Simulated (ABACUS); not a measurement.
**Si: geometry relaxation (part 1 of 2)**

Si (2 atoms in the cell), computed with Kohn-Sham DFT of a periodic cell, TM, SG15 ONCV 1.2 PBE, no spin polarisation (ABACUS 3.10.1).

The structure derives from a Materials Project entry.

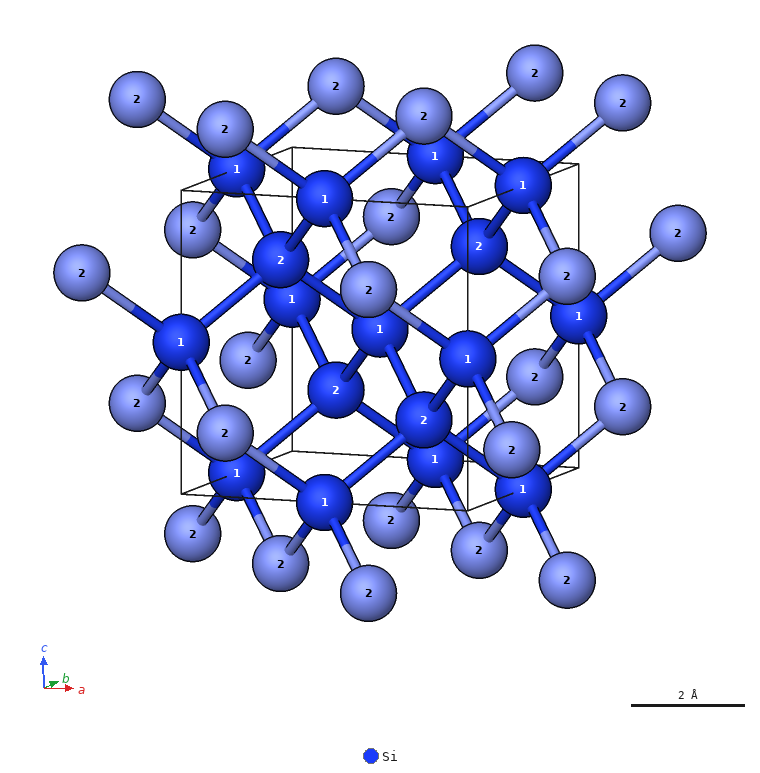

**Figure 1.** The starting structure (ball-and-stick view of the cell 4 times as large as that of the calculation, set on its symmetry axes, seen slightly off an axis; neighbours outside the cell are drawn fainter; atoms are numbered from 1 in the order of the input). Near neighbours in the crystal (not all of them lie inside the picture): Si has 4 Si at 2.36 Å.

**Input file**
```python
"""ABACUS run from a structure file: ASE reads it, the script writes STRU, KPT and INPUT."""
import re
import subprocess
from ase.io import read
from ase.units import Bohr

atoms = read("Si.cif")
atoms = atoms[(-atoms.numbers).argsort(kind="stable")]  # ABACUS lists atoms element by element
pseudo = {'Si': 'Si_ONCV_PBE-1.2.upf'}
orbital = {}
magmoms = None
kmesh = [5, 5, 5]
params = {
    'suffix': 'Si',
    'calculation': 'cell-relax',
    'basis_type': 'pw',
    'pseudo_dir': './',
    'symmetry': 1,
    'dft_functional': 'MGGA_X_TM+MGGA_C_TM',
    'ecutwfc': 69,
    'pseudo_rcut': 10,
    'nspin': 1,
    'nbands': 8,
    'ks_solver': 'dav',
    'smearing_method': 'fd',
    'smearing_sigma': 0.00367493,
    'scf_thr': 1e-08,
    'scf_nmax': 100,
    'mixing_type': 'broyden',
    'mixing_beta': 0.7,
    'cal_force': 1,
    'cal_stress': 1,
    'mixing_tau': 1,
    'relax_nmax': 60,
    'force_thr_ev': 0.02,
    'relax_method': 'cg',
    'out_stru': 1,
    'stress_thr': 1,
    'kpar': 4,
}

symbols = atoms.get_chemical_symbols()
elements = list(dict.fromkeys(symbols))
lines = ["ATOMIC_SPECIES"] + [f"{e} {atoms.get_masses()[symbols.index(e)]:.4f} {pseudo[e]}" for e in elements]
if orbital:
    lines += ["", "NUMERICAL_ORBITAL"] + [orbital[e] for e in elements]
lines += ["", "LATTICE_CONSTANT", f"{1 / Bohr:.10f}", "", "LATTICE_VECTORS"]
lines += [" ".join(f"{x:.10f}" for x in v) for v in atoms.cell]
lines += ["", "ATOMIC_POSITIONS", "Direct"]
for e in elements:
    lines += ["", e, "0.0", str(symbols.count(e))]
    for i, p in enumerate(atoms.get_scaled_positions(wrap=False)):
        if symbols[i] == e:
            mag = "" if magmoms is None else " mag " + " ".join(str(x) for x in (magmoms[i] if isinstance(magmoms[i], list) else [magmoms[i]]))
            lines.append(" ".join(f"{x:.10f}" for x in p) + " 1 1 1" + mag)
open("STRU", "w").write("\n".join(lines) + "\n")
open("KPT", "w").write("K_POINTS\n0\nGamma\n%d %d %d 0 0 0\n" % tuple(kmesh))
open("INPUT", "w").write("INPUT_PARAMETERS\n" + "".join(f"{k:<20s}{v}\n" for k, v in params.items()))

done = subprocess.run(['mpirun', '-np', '4', 'abacus'])
if done.returncode:
    raise SystemExit(done.returncode)
log = open("OUT.Si/running_cell-relax.log").read()
print("final energy (eV):", re.findall(r"FINAL_ETOT_IS (\S+)", log))
```

**File Si.cif**
```
data_Si
_cell_length_a 3.84927886
_cell_length_b 3.84927886
_cell_length_c 3.84927886
_cell_angle_alpha 60.00000000
_cell_angle_beta 60.00000000
_cell_angle_gamma 60.00000000
_space_group_name_H-M_alt 'P1'
_space_group_name_Hall 'P 1'
_space_group_IT_number 1
loop_
_space_group_symop_operation_xyz
'x,y,z'
loop_
_atom_site_label
_atom_site_type_symbol
_atom_site_symmetry_multiplicity
_atom_site_Wyckoff_symbol
_atom_site_fract_x
_atom_site_fract_y
_atom_site_fract_z
_atom_site_occupancy
Si1 Si 1 a 0.5000000000 0.5000000000 0.5000000000 1
Si2 Si 1 a 0.7500000000 0.7500000000 0.7500000000 1
```

**File INPUT**
```
INPUT_PARAMETERS
suffix              Si
calculation         cell-relax
basis_type          pw
pseudo_dir          ./
symmetry            1
dft_functional      MGGA_X_TM+MGGA_C_TM
ecutwfc             69
pseudo_rcut         10
nspin               1
nbands              8
ks_solver           dav
smearing_method     fd
smearing_sigma      0.00367493
scf_thr             1e-08
scf_nmax            100
mixing_type         broyden
mixing_beta         0.7
cal_force           1
cal_stress          1
mixing_tau          1
relax_nmax          60
force_thr_ev        0.02
relax_method        cg
out_stru            1
stress_thr          1
kpar                4
```

**File STRU**
```
ATOMIC_SPECIES
Si 28.0850 Si_ONCV_PBE-1.2.upf

LATTICE_CONSTANT
1.8897261258

LATTICE_VECTORS
3.8492788600 0.0000000000 0.0000000000
1.9246394300 3.3335732790 0.0000000000
1.9246394300 1.1111910930 3.1429230282

ATOMIC_POSITIONS
Direct

Si
0.0
2
0.5000000000 0.5000000000 0.5000000000 1 1 1
0.7500000000 0.7500000000 0.7500000000 1 1 1
```

**File KPT**
```
K_POINTS
0
Gamma
5 5 5 0 0 0
```

Command:
```bash
OMP_NUM_THREADS=1 python run_abacus.py > log
```

**What the program printed**
```
ABACUS v3.10.1

               Atomic-orbital Based Ab-initio Computation at UStc

 ------------------------------------------------------------------------------------

 READING GENERAL INFORMATION
                           global_out_dir = OUT.Si/
                           global_in_card = INPUT
                               pseudo_dir = ./
                              orbital_dir =
                                    DSIZE = 4
                                    GSIZE = 1

 READING UNITCELL INFORMATION
                                    ntype = 1
                  lattice constant (Bohr) = 1.88973
              lattice constant (Angstrom) = 1

 READING ATOM TYPE 1
                               atom label = Si
                      L=0, number of zeta = 1
                      L=1, number of zeta = 1
                      L=2, number of zeta = 1
             number of atom for this type = 2

                        TOTAL ATOM NUMBER = 2
DIRECT COORDINATES
    atom                   x                   y                   z     mag                  vx                  vy                  vz
taud_Si1            0.5000000000        0.5000000000        0.5000000000  0.0000        0.0000000000        0.0000000000        0.0000000000
taud_Si2            0.7500000000        0.7500000000        0.7500000000  0.0000        0.0000000000        0.0000000000        0.0000000000

                          Volume (Bohr^3) = 272.157
                             Volume (A^3) = 40.3295

 Lattice vectors: (Cartesian coordinate: in unit of a_0)
             +3.84928                  +0                  +0
             +1.92464            +3.33357                  +0
             +1.92464            +1.11119            +3.14292
 Reciprocal vectors: (Cartesian coordinate: in unit of 2 pi/a_0)
            +0.259789           -0.149989           -0.106058
                   -0           +0.299978           -0.106058
                   +0                  -0           +0.318175
 The esolver type has been set to : ksdft_pw

                PAO radial cut off (Bohr) = 10

 Read in pseudopotential file is Si_ONCV_PBE-1.2.upf
                     pseudopotential type = NC
          exchange-correlation functional = PBE
                 nonlocal core correction = 0
                        valence electrons = 4
                                     lmax = 1
                           number of zeta = 0
                     number of projectors = 4
                           L of projector = 0
                           L of projector = 0
                           L of projector = 1
                           L of projector = 1
 XC functional updated to : MGGA_X_TM+MGGA_C_TM
          exchange-correlation functional = MGGA_X_TM+MGGA_C_TM
     initial pseudo atomic orbital number = 0

 SETUP THE ELECTRONS NUMBER
            electron number of element Si = 4
      total electron number of element Si = 8
            AUTOSET number of electrons:  = 8
                           occupied bands = 4
                                   NBANDS = 8
                                   NLOCAL = 18

 SETUP THE PLANE WAVE BASIS
 energy cutoff for charge/potential (unit:Ry) = 276
            fft grid for charge/potential = [ 40, 40, 40 ]
                        fft grid division = [ 1, 1, 1 ]
        big fft grid for charge/potential = [ 40, 40, 40 ]
                                     nbxx = 64000
                                     nrxx = 64000

 SETUP PLANE WAVES FOR CHARGE/POTENTIAL
                    number of plane waves = 20995
                         number of sticks = 1015

 PARALLEL PW FOR CHARGE/POTENTIAL
     PROC   COLUMNS(POT)             PW
        1           1015          20995
 --------------- sum -------------------
        1           1015          20995
                            number of |g| = 249
                                  max |g| = 24.9377
                                  min |g| = 0

----------- Double Check Mixing Parameters Begin ------------
mixing_type: broyden
mixing_beta: 0.7
mixing_gg0: 1
mixing_gg0_min: 0.1
mixing_ndim: 8
----------- Double Check Mixing Parameters End ------------

 LATTICE VECTORS: (CARTESIAN COORDINATE: IN UNIT OF A0)
             +3.84928                  +0                  +0
             +1.92464            +3.33357                  +0
             +1.92464            +1.11119            +3.14292
                       right hand lattice = 1
                                   NORM_A = 3.84928
                                   NORM_B = 3.84928
                                   NORM_C = 3.84928
                           ALPHA (DEGREE) = 60
                           BETA  (DEGREE) = 60
                           GAMMA (DEGREE) = 60

 The lattice vectors have been changed (STRU_SIMPLE.cif)

(for optimal symmetric configuration:)
                             BRAVAIS TYPE = 3
                     BRAVAIS LATTICE NAME = 03. Cubic F (face-centered)
                                    ibrav = 3
                                    IBRAV = 3
                                  BRAVAIS = FACE CENTERED CUBIC
                       LATTICE CONSTANT A = 5.4437
Original cell was already a primitive cell.
                        ROTATION MATRICES = 48
              PURE POINT GROUP OPERATIONS = 24
                   SPACE GROUP OPERATIONS = 48
                                       C2 = 3
                                       C3 = 8
                                       C4 = 0
                                       C6 = 0
                                       S1 = 6
                                       S3 = 0
                                       S4 = 6
                                       S6 = 0
                              POINT GROUP = T_d
               POINT GROUP IN SPACE GROUP = O_h

 SETUP K-POINTS
                                    nspin = 1
                   Input type of k points = Monkhorst-Pack(Gamma)
                                   nkstot = 125
                       right hand lattice = 1
(for reciprocal lattice: )
                             BRAVAIS TYPE = 2
                     BRAVAIS LATTICE NAME = 02. Cubic I (body-centered)
                                    ibrav = 2
                       right hand lattice = 1
(for k-lattice: )
                             BRAVAIS TYPE = 2
                     BRAVAIS LATTICE NAME = 02. Cubic I (body-centered)
                                    ibrav = 2
                       right hand lattice = 1
                        ROTATION MATRICES = 48
                               nkstot_ibz = 10
K-POINTS REDUCTION ACCORDING TO SYMMETRY
     IBZ    DIRECT_X    DIRECT_Y    DIRECT_Z  WEIGHT  ibz2bz
       1  0.00000000  0.00000000  0.00000000  0.0080       0
       2  0.20000000  0.20000000  0.20000000  0.0640       1
       3  0.40000000  0.40000000  0.40000000  0.0640       2
       4  0.20000000  0.20000000  0.00000000  0.0480       6
       5  0.40000000  0.40000000  0.20000000  0.1920       7
       6 -0.40000000  0.40000000  0.40000000  0.1920       8
       7  0.40000000  0.20000000  0.20000000  0.0960       9
       8  0.40000000  0.40000000  0.00000000  0.0480      12
       9 -0.20000000  0.40000000  0.40000000  0.0960      13
      10 -0.40000000  0.40000000  0.20000000  0.1920      38

                               nkstot now = 10
[... K-POINTS DIRECT COORDINATES: 10 rows ...]

           k-point number in this process = 3
       minimum distributed K point number = 2
[... stars of the k points ...]

[... K-POINTS CARTESIAN COORDINATES: 3 rows ...]

[... K-POINTS DIRECT COORDINATES: 3 rows ...]

 SETUP PLANE WAVES FOR WAVE FUNCTIONS
     energy cutoff for wavefunc (unit:Ry) = 69
              fft grid for wave functions = [ 40, 40, 40 ]
                    number of plane waves = 3119
                         number of sticks = 283

 PARALLEL PW FOR WAVE FUNCTIONS
     PROC   COLUMNS(POT)             PW
        1            283           3119
 --------------- sum -------------------
        1            283           3119

 SETUP NONLOCAL PSEUDOPOTENTIALS IN PLANE WAVE BASIS
 Si non-local projectors:
 projector 1 L=0
 projector 2 L=0
 projector 3 L=1
 projector 4 L=1
      TOTAL NUMBER OF NONLOCAL PROJECTORS = 16

 Init Non-Local PseudoPotential table :
 Init Non-Local-Pseudopotential done.

                                     npwx = 2685

 -------------------------------------------
 STEP OF RELAXATION : 1
 -------------------------------------------
                                 init_chg = atomic

 PW ALGORITHM --------------- ION=   1  ELEC=   1--------------------------------
 Notice: Threshold on eigenvalues was too large.
 hsover_error=0.08 > DRHO=0.0453451
 Origin diag ethr = 0.01
 New diag ethr = 0.000566814

 Density error is 0.0468079615819
                          Error Threshold = 0.000566813870475
----------------------------------------------------------
     Energy           Rydberg                 eV
----------------------------------------------------------
 E_KohnSham     -15.7080672159       -213.7192187033
 E_Harris       -15.4586773478       -210.3260954740
 E_Fermi        0.4598337525         6.2563591668
----------------------------------------------------------

 PW ALGORITHM --------------- ION=   1  ELEC=   2--------------------------------

 Density error is 0.00447120938285
                          Error Threshold = 0.000585099519773
----------------------------------------------------------
     Energy           Rydberg                 eV
----------------------------------------------------------
 E_KohnSham     -15.7139014481       -213.7985975042
 E_Harris       -15.6679796180       -213.1737989520
 E_Fermi        0.4647072960         6.3226671279
----------------------------------------------------------

 PW ALGORITHM --------------- ION=   1  ELEC=   3--------------------------------

 Density error is 2.5265221817e-05
                          Error Threshold = 5.58901172856e-05
----------------------------------------------------------
     Energy           Rydberg                 eV
```
